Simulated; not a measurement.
# SbSI (Pna2_1): spin-orbit coupling beyond the local functionals

How far does spin-orbit coupling move the gap of SbSI (Pna2_1)?

Program: an electronic-structure code. Level of theory: density functionals with and without spin-orbit coupling, plane waves, PAW. Results are calculated unless marked as measured.

**The experiments to reproduce.**

- Gap 2 eV: indirect gap from absorption edge; optical absorption (earlier work); 80 K; bulk crystal (crystal from earlier literature) (quoted in “Charge carrier coupling to the soft phonon mode in a ferroelectric semiconductor”, 2022, arxiv:2205.10960).

Most raw output is cut from this account.

## 1. The structure

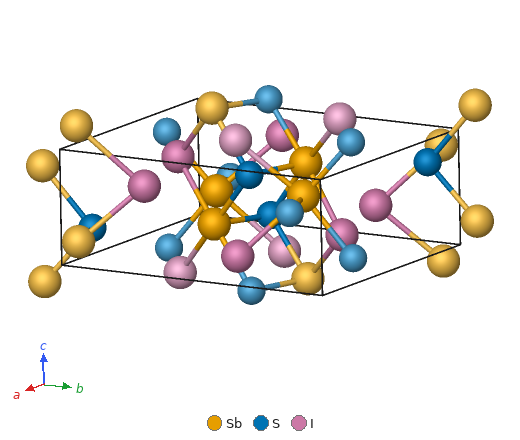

The cell as given, slightly off an axis (antimony orange, sulfur blue, iodine pink). Some periodic images of atoms are drawn too.

The cell and positions are those that the Materials Project relaxed with its own functionals (PBE, PBE+U or r2SCAN), kept fixed. Spin-orbit coupling is left out unless a step names it. The default PAW set here is soft_2. Its files were made with PBE.

## 2. HSE06, 2×2×4 mesh

This step: DFT, HSE06, plane waves, PAW.

The input, input.yaml:

```yaml
crystal:
  lattice:
    - [9.150549, 0.0, 0.0]
    - [0.0, 10.702902, 0.0]
    - [0.0, 0.0, 4.14322]
  atoms:
    - { symbol: Sb, position: [0.604376, 0.377816, 0.281016] }
    - { symbol: Sb, position: [0.395624, 0.622184, 0.781016] }
    - { symbol: Sb, position: [0.895624, 0.877816, 0.781016] }
    - { symbol: Sb, position: [0.104376, 0.122184, 0.281016] }
    - { symbol: S, position: [0.350023, 0.459803, 0.267326] }
    - { symbol: S, position: [0.649977, 0.540197, 0.767326] }
    - { symbol: S, position: [0.149977, 0.959803, 0.767326] }
    - { symbol: S, position: [0.850023, 0.040197, 0.267326] }
    - { symbol: I, position: [0.009848, 0.68223, 0.260958] }
    - { symbol: I, position: [0.990152, 0.31777, 0.760958] }
    - { symbol: I, position: [0.490152, 0.18223, 0.760958] }
    - { symbol: I, position: [0.509848, 0.81777, 0.260958] }
kpoints:
  mp_grid: { grid: [2, 2, 4] }
  band_path:
    path:
      - [0.0, 0.0, 0.0]
      - [0.5, 0.0, 0.0]
      - [0.5, 0.5, 0.0]
      - [0.0, 0.5, 0.0]
      - [0.0, 0.0, 0.5]
      - [0.5, 0.0, 0.5]
      - [0.5, 0.5, 0.5]
      - [0.0, 0.5, 0.5]
      - [0.5, 0.0, 0.15]
    npoints: 1
hamiltonian:
  xc: hse06
scf:
  occupations: { method: fixed }
  n_extra_bands: 8
output:
  eigenvalues: true
```

Command:

```bash
$ dft run input.yaml --threads 24 --pin off --max-ram 82944MiB --backend cuda --events-out ev --progress --plain --runs-dir out --devices 1 --max-vram 78GiB
```

The job ended after 15 s (1 × NVIDIA GB200 (shared by 2 runs) with 24 threads of Arm Neoverse V2, shared host; peak memory 2.3 GiB; 1.9 min of CPU time).

This step gave:

| Quantity | Value |
| --- | --- |
| gap | 2.356 eV |
| valence top at | k = (0.500, 0.000, 0.150) |
| conduction bottom at | S |
| least direct gap | 2.532 eV |
| exact-exchange fraction | 0.25 |

The gap is indirect, with the least direct gap 0.18 eV higher.

## 3. HSE06+SOC, 2×2×4 mesh

Spin-orbit coupling can split or shift the edges; a non-collinear run measures by how much.

This step: DFT, HSE06 with spin-orbit coupling, plane waves, PAW.

input.yaml, as its differences from that of step 2:

```diff
@@ -36,3 +36,6 @@
   occupations: { method: fixed }
-  n_extra_bands: 8
+  n_extra_bands: 16
+magnetization:
+  noncollinear: true
+  spin_orbit: true
 output:
```

Wall time 58 s (1 × NVIDIA GB200 (shared by 2 runs) with 24 threads); peak memory 5.9 GiB; 10 min of CPU time.

This step gave:

| Property | Result |
| --- | --- |
| gap | 2.123 eV |
| valence top at | k = (0.500, 0.000, 0.150) |
| conduction bottom at | S |
| least direct gap | 2.301 eV |
| exact-exchange fraction | 0.25 |

The gap stands −0.23 eV against HSE06.

## 4. Together

Times are wall times on 1 × NVIDIA GB200 (shared by 2 runs) with 24 threads of Arm Neoverse V2, shared host, good to a factor of about two.

```csv
level,gap (eV),with coupling (eV),change (eV),time,with coupling
HSE06,2.36,2.12,−0.23,15 s,58 s
```

## 5. Summary of results

| Quantity | Value |
| --- | --- |
| HSE06 | 2.36 eV |
| HSE06+SOC | 2.12 eV |

**Reading.** Spin-orbit coupling changes the gap by −0.23 eV and the least direct gap by −0.23 eV. Against experiment, by HSE06+SOC: the gap of 2.12 eV lies +0.12 eV from the measured 2 eV (indirect, 80 K, quoted 2022). The lattice is static and excitons are left out.

[Paths, hosts, dates, memory and timing lines, banners, echoed tables and standing remarks are left out of the program output.]

[Logs are printed without paths, hosts, clocks, repeated set-up lines and the standing remarks that a program may print on its own settings, such as how far it seeks lower states.]

[Runs of the session that timed out or met a known fault of the program may be left out.]

[Cells called generated may have been cut or substituted from an entry of the Crystallography Open Database or the Materials Project.]

[Hosts, paths, dates, database ids (printed as entryN), source tags and the programs' standing remarks are cut or masked in the printed files.]
